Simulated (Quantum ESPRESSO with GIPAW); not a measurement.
# Chemical-shift anisotropy of ¹⁹F in MgF₂

MgF₂ in the orthorhombic space group Imma. The magnetic shielding tensors come from a GIPAW calculation (PBEsol, Quantum ESPRESSO), after the atoms had been relaxed in the given cell. Shifts (zero: CFCl₃) follow from the shieldings by a line fitted to 13 measured values of other solids, which scatter about it by 7.0 ppm. The plot shows what one of the F sites, F(1), would give in a powder that doesn't spin, from the shielding tensor alone; couplings to other nuclei are left out, and 1.1 ppm of broadening is added. The tensor is scaled by the slope of the line, as the shift is.

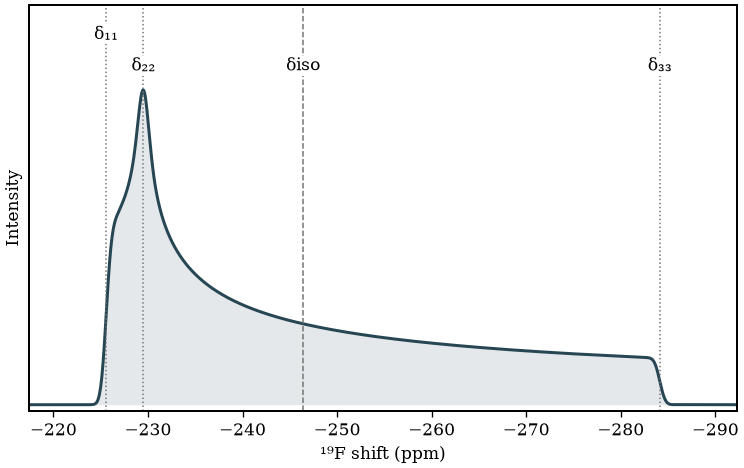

## Questions

1. At which shifts do the tensor's principal values lie?
2. Where would the line stand under fast magic-angle spinning?
3. How large is the span?

## Answers

1. −225.6, −229.5 and −284.1 ppm: the two ends and the peak between them.
2. At their mean, −246.4 ppm.
3. 58.5 ppm.

F(1) has two Mg at 1.89 Å. This is not the usual form of MgF₂, which has the space group P4₂/mnm.

Measured cost of this study's runs, whether or not they are used above (PBEsol, MgF2, 6 atoms, k-mesh 5×5×5, cutoff 65 Ry), all on 4 MPI ranks of Arm Neoverse V1, shared host:

| program | run | wall time |
| --- | --- | --- |
| Quantum ESPRESSO | SCF | 36 s |
| Quantum ESPRESSO's gipaw.x | NMR shieldings | 14 min |

Each time is that of one step. Some steps read the files of earlier runs, which need not all be listed here.

[This study's Quantum ESPRESSO runs used a patched development version (8.0dev).]
